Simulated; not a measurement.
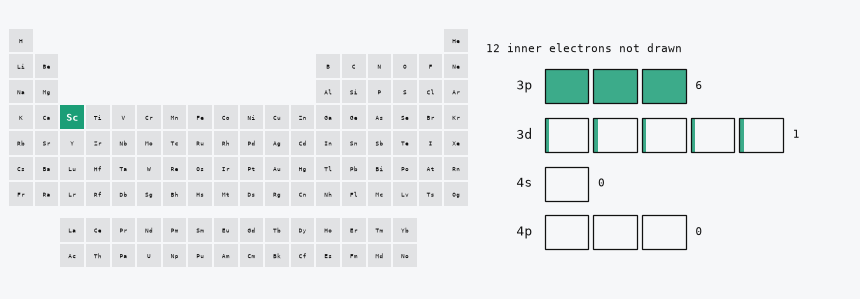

*Left, the place of scandium in the periodic table; right, the outer shells as the input fills them: a box for each of the 2l + 1 orbitals, shaded by the share of the shell that is filled, with the electron count at the right.*

## Atomic calculation for Sc²⁺

System: Sc²⁺ (Z = 21, 19 electrons) in the configuration [Ar] 3d1.
Method: scalar-relativistic Kohn-Sham, PBE, spin-unpolarised, spherical densities, point nucleus (the in-house radial solver).

## Input file
```
Z 21
configuration [Ar] 3d1 4s0 4p0
relativity scalar-relativistic
functional pbe,pbe
spin unpolarised
nucleus point
c 137.035999084
```

Energies in input and log are in hartree, lengths in bohr.

## Output
```
1s      1   2.0000        -162.17494512
2s      1   2.0000         -17.99960477
2p      1   6.0000         -14.83746557
3s      1   2.0000          -2.58722232
3p      1   6.0000          -1.79893167
3d      1   1.0000          -0.65823574
4s      1   0.0000          -0.58387043
4p      1   0.0000          -0.43174466
Etot -763.3337421175805
Ekin 769.1601240122197
Encl -1802.6327067065915
Eh 308.6951343031544
Exc -38.55629372636318
err 2.535579198261338e-09
it 14
```

## Orbitals

```
orbital  occupation  energy (eV)  ⟨r⟩ (bohr)  outer maximum (bohr)
     1s           2      −4413.0     0.07304                0.0478
     2s           2     −489.794      0.3435                 0.284
     2p           6     −403.748      0.3076                 0.232
     3s           2      −70.402       1.073                 0.927
     3p           6      −48.951       1.163                 0.968
     3d           1      −17.912       1.573                  1.08
     4s           0      −15.888       3.073                  2.74
     4p           0      −11.748       3.605                  3.20
```

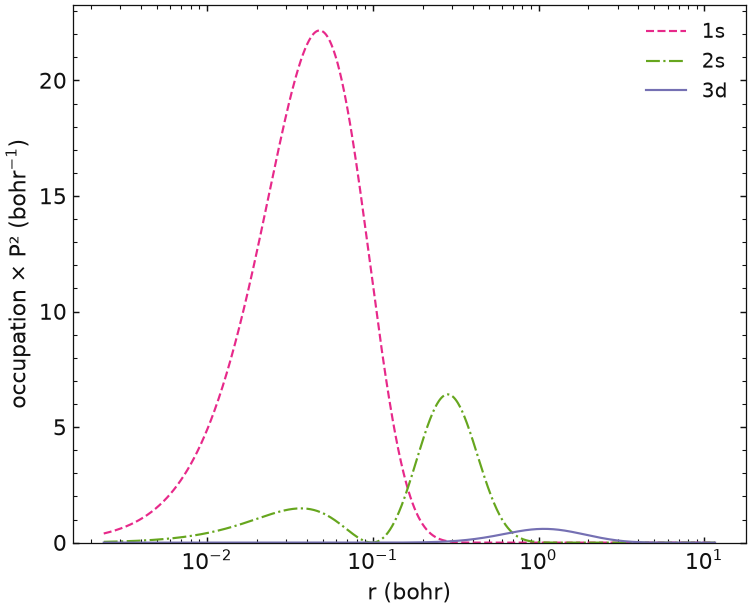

*The radial probability densities P² of 1s, 2s and 3d, each times its occupation.*

1s: outer maximum at 0.0478 bohr, ⟨r⟩ = 0.0730 bohr, 0 nodes, eigenvalue −4413 eV; 2s: outer maximum at 0.284 bohr, ⟨r⟩ = 0.343 bohr, 1 node, eigenvalue −489.8 eV; 3d: outer maximum at 1.08 bohr, ⟨r⟩ = 1.57 bohr, 0 nodes, eigenvalue −17.9 eV.

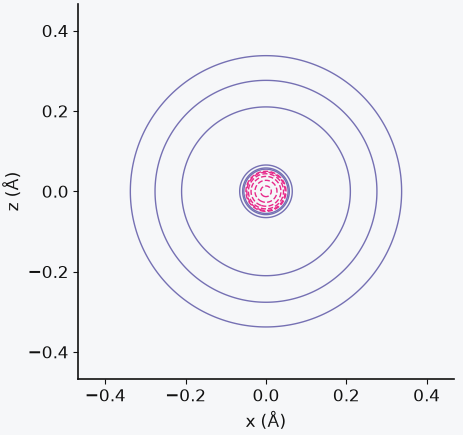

*One occupied orbital is shown. In the xz plane through the nucleus, contours of ψ are drawn, solid for positive and dashed for negative values, each about twice the one before. (1 bohr = 0.529 Å.) The radial function comes from the spherical calculation and is multiplied by a real spherical harmonic; the overall sign is chosen so that the largest lobe of P(r) is positive; at the scalar-relativistic level it is the large component.*

It is 2s. It has no angular node and 1 radial node, at r = 0.0989 bohr. The outermost maximum of P² lies at 0.284 bohr, ⟨r⟩ = 0.343 bohr, 90 % of the charge lies within 0.534 bohr, and the eigenvalue is −489.8 eV, with 2 electrons in the shell.

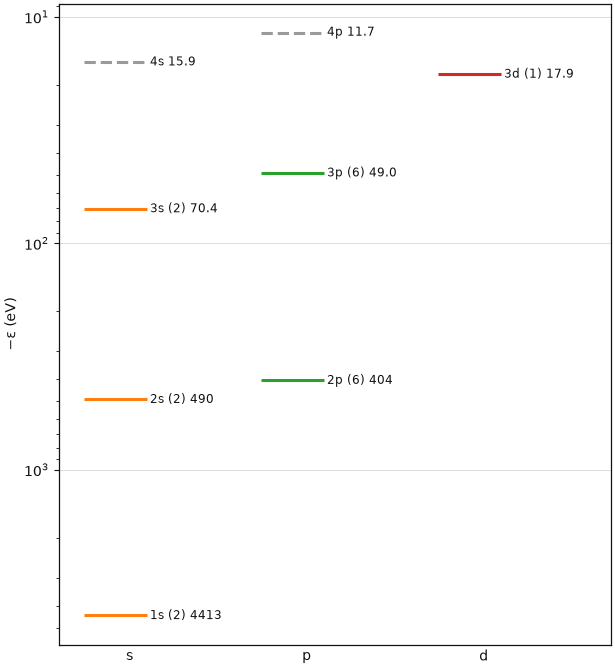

*The occupied levels and a few empty ones, on a logarithmic scale of binding energy, are drawn (occupations in brackets, empty levels dashed).*

The highest occupied level is 3d at −17.9 eV. The highest 3 occupied levels, from the top down, are 3d (−17.9 eV), 3p (−49.0 eV), 3s (−70.4 eV). The lowest empty level drawn is 4s at −15.9 eV. The measured ionisation energy (NIST) is 24.8 eV; minus the highest level, 17.9 eV, lies 28 % below it, as is usual for a semilocal functional, whose potential decays too fast.

## Results in brief

| quantity | value |
| --- | --- |
| outcome | converged |
| total energy | −763.333742 hartree |
| kinetic energy | 769.160124 hartree |
| electron–nucleus energy | −1802.6327 hartree |
| Hartree energy | 308.695134 hartree |
| exchange–correlation energy | −38.556294 hartree |
| radius at density 0.001 e/bohr³ | 3.11 bohr |
| SCF iterations | 14 |
| hardware | 1 CPU thread, shared host |

Cost: the run behind this took 0.06 s of wall time on one thread (processor not recorded).
